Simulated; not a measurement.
# ρ(T) of CaSn (Cmcm) in two numbers

Aim: condense the phonon-limited resistivity of CaSn (Cmcm) into a transport Debye temperature and an amplitude, and test the fit on a temperature held back.

The resistivities were computed with an electronic-structure code (DFT PBEsol, scalar-relativistic, plane waves, PAW) from the linearised Boltzmann equation with harmonic phonons, on q 2×2×2, k 6×6×6, scattering 12×12×12; the fit below is done by hand on them.

### Step 1. Computed resistivities

Symmetry: Cmcm, No. 63, orthorhombic system. Conventional cell: a = 4.727 Å, b = 11.443 Å, c = 4.340 Å, α = 90.00°, β = 90.00°, γ = 90.00°. Ca on site c has 7 Sn at 3.21 to 3.45 Å as nearest neighbours. Sn on site c is surrounded by 2 Sn at 2.91 Å and 7 Ca at 3.21 to 3.45 Å.

This is the relaxed cell of the run, from steps not shown here.

The mean resistivity of the three axes from 50 to 800 K, with one row held back; the colder rows stay outside the fit and test it at the end:

```
T (K)  ρ (μΩ cm)
   50      3.894
   80      9.248
  100      12.94
  150      21.72
  200      29.92
  273      41.15
  300          ?
  400      59.33
  500      72.84
  600      85.88
  800      111.2
```

### Step 2. The fit

Bloch and Grüneisen's form is ρ(T) = A (T/Θ)⁵ J₅(Θ/T), with J₅(z) the integral of x⁵/((eˣ − 1)(1 − e⁻ˣ)) from 0 to z. It goes as T⁵ far below Θ and as A T/(4Θ) far above. For a trial Θ the best A is the geometric mean of ρ/[(T/Θ)⁵ J₅] over the rows, and the scatter of that ratio measures the fit:

```
Θ (K)  A (μΩ cm)  scatter (%)
  106      58.69         12.3
  142      81.40          7.4
  160      93.62          5.0
  178      106.5          3.6
  196      120.1          5.0
  222      141.3          9.6
  268      183.7         19.6
```

The scatter is least at Θ = 178 K, with A = 106.5 μΩ cm (3.6 % r.m.s.).

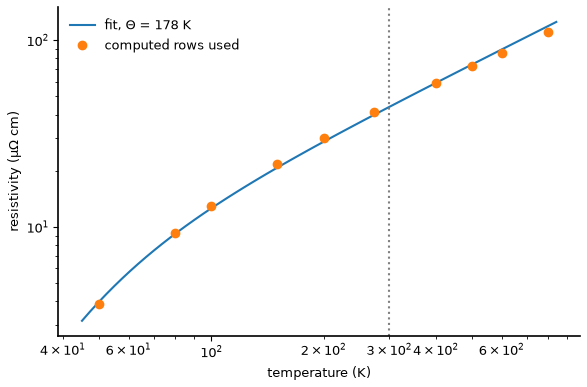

The fit through the rows used; the dotted line marks the temperature held back.

### Step 3. Prediction and check

At T = 300 K, Θ/T = 0.593, J₅ = 0.03039 and (T/Θ)⁵ = 13.60, so the fit gives 44.01 μΩ cm. The computed value is 45.14 μΩ cm: the fit is off by -2.49 %. Outside its range, at 20 K, it gives 0.209 against 0.304 μΩ cm computed, 0.69 times that; at that temperature the run's own test moves by 8 % between meshes in the component that moves most. Among the rows used, the largest miss is +7.3 %, at 800 K.

### Step 4. What the two numbers mean

Θ = 178 K is 1.38 times ħω_log/k_B (129 K) and 0.67 of the highest phonon frequency (264 K). The high-temperature slope of the fit, A/(4Θ), is 0.150 μΩ cm/K. The same slope from the run's transport coupling and plasma energy, 2π k_B λ_tr/(ħ ε₀ ω_p²) with λ_tr = 0.365, 0.365, 0.359 (xx, yy, zz) and ħω_p = 3.14, 2.52, 3.51 (xx, yy, zz) eV, is 0.166 μΩ cm/K in the mean of the axes, +10.9 % from it. For comparison, the computed rows rise by 0.126 μΩ cm/K between the two hottest.

### Step 5. Summary of results

| Property | Result |
| --- | --- |
| Θ | 178 K |
| A | 106.5 μΩ cm |
| scatter of the fit | 3.6 % |
| held-back row at 300 K, fit against computed | 44.01 against 45.14 μΩ cm |

What this shows: Two numbers, Θ = 178 K and A = 107 μΩ cm, hold the computed ρ(T) from 50 to 800 K within 3.61 % r.m.s. and predict the held-back row within 2.49 %. At 20 K, outside the rows fitted, it gives 0.69 times the computed value. The misses are not random: the largest is +7.3 %, at 800 K. By the run's own test the resistivity at 300 K moves by 10 % between its two finest scattering meshes, in the component that moves most. The mean hides an anisotropy: at 300 K the components are 40.0, 63.6, 31.8 (xx, yy, zz) μΩ cm. The relaxed volume lies -3.6 % from the database entry, whose temperature is not recorded here; volume shifts the phonons and ρ. The fit describes the calculation: impurities, thermal expansion, changes of phase and anharmonicity are in neither.

Cost of the run (DFPT phonons and electron-phonon coupling, PBEsol, CaSn, 4 atoms, k-mesh 6×6×6, cutoff 420 eV, q-mesh 2×2×2, dense mesh 12×12×12): 9.3 min of wall time on 8 threads of Arm Neoverse V1, shared host.

[Logs are printed without paths, hosts, clocks, repeated set-up lines and the standing remarks that a program may print on its own settings, such as how far it seeks lower states.]

[Hosts, paths, dates, database ids (printed as entryN), source tags and the programs' standing remarks are cut or masked in the printed files.]
